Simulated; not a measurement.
Co₃Ge₂

The calculation's input:

```
crystal:
  lattice:
    - [3.9024008337, 0.0, 0.0]
    - [-1.9512004168, 3.3795782577, 0.0]
    - [0.0, 0.0, 4.84032033]
  atoms:
    - { symbol: Co, position: [0.66666667, 0.33333333, 0.24226979], spin: 0.86 }
    - { symbol: Co, position: [0.66666667, 0.33333333, 0.75773021], spin: 0.86 }
    - { symbol: Co, position: [0.0, 0.0, 0.5], spin: 0.44 }
    - { symbol: Ge, position: [0.0, 0.0, 0.0] }
    - { symbol: Ge, position: [0.33333333, 0.66666667, 0.5] }
basis:
  ecutwfc: 420
kpoints:
  mp_grid: { grid: [12, 12, 8] }
hamiltonian:
  xc: pbesol
scf:
  occupations: { method: gaussian, width: 0.1 }
output:
  forces: true
  stress: true
  eigenvalues: true
  populations: true
  write_density: true
  write_potential: true
  elf: true
  volumetric_format: npy
magnetization:
  spin_polarized: true
```

Command:

```sh
dft run input.yaml --threads 1 --pin off --max-ram 2560MiB --backend cpu --events-out ev --progress --plain --runs-dir out
```

Below, planes, directions and counts refer to the conventional cell (a = 3.90 Å, b = 3.90 Å, c = 4.84 Å, α = 90.00°, β = 90.00°, γ = 120.00°).

Space group P-6m2; a structure from a database of computed crystals, not necessarily the ambient phase; computed pressure about −4 GPa in this cell; spin-polarised.

Level of theory: DFT PBEsol, scalar-relativistic, plane waves, PAW.

Core electrons are frozen (PAW), and the valence fields are smoothed inside the atomic spheres.

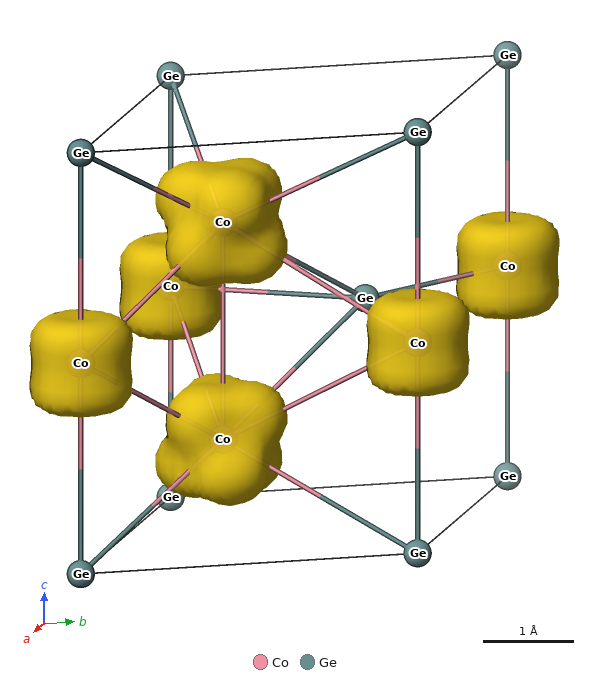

Figure 1. Isosurface of the magnetisation density (up minus down) at +0.1 e/Å³ (yellow), seen slightly off an axis. Sticks mark near contacts.

Q: Describe the spin distribution.

A: The spin density sits on Co: +0.8 μB (×2) and +0.4 μB in one cell of 5 atoms: parallel moments (a ferromagnetic arrangement) in this solution. The cell of the calculation (5 atoms) carries 2.0 μB of net spin moment.

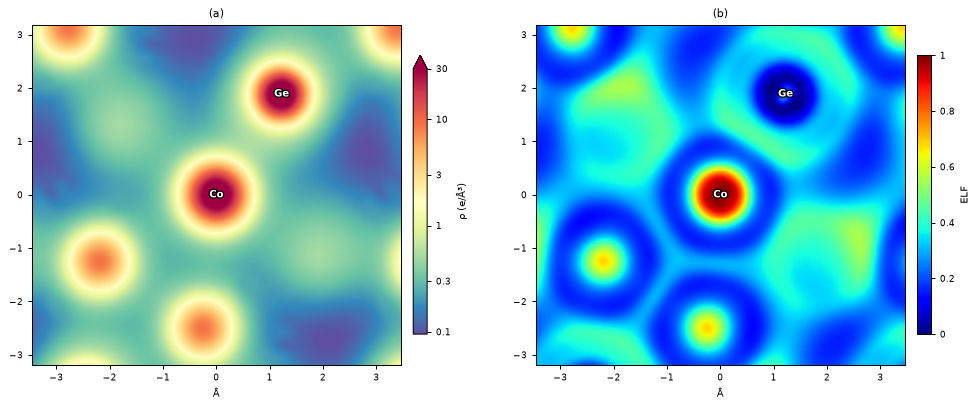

Figure 2. (a) valence electron density; (b) electron localisation function on the (111) plane of the conventional cell.

Q: Describe what can be read from this map.

A: Atoms in the plane: Co and Ge. Atoms just off the plane (Co, 0.5 Å away and Ge, 0.9 Å away) can leave unmarked features too. Co–Ge (2.25 Å): ρ is about 0.55 e/Å³ halfway; the ELF is about 0.40 at the midpoint. Between the atoms the lowest density in this plane is 0.1 e/Å³. The features right at Co lie inside the PAW spheres, where the map follows smoothed inner orbitals and isn't to be read closely.

Q: Metal or insulator at this level of theory?

A: It is metallic or semimetallic at this level of theory: no gap opens.

Timing: the PBEsol single point behind this (5 atoms in its input) took 2.5 min of wall time on one thread of virtual AMD Turin (Zen 5), with a peak memory of 0.72 GiB. The host was shared, so the time is rough. The program was a development build.
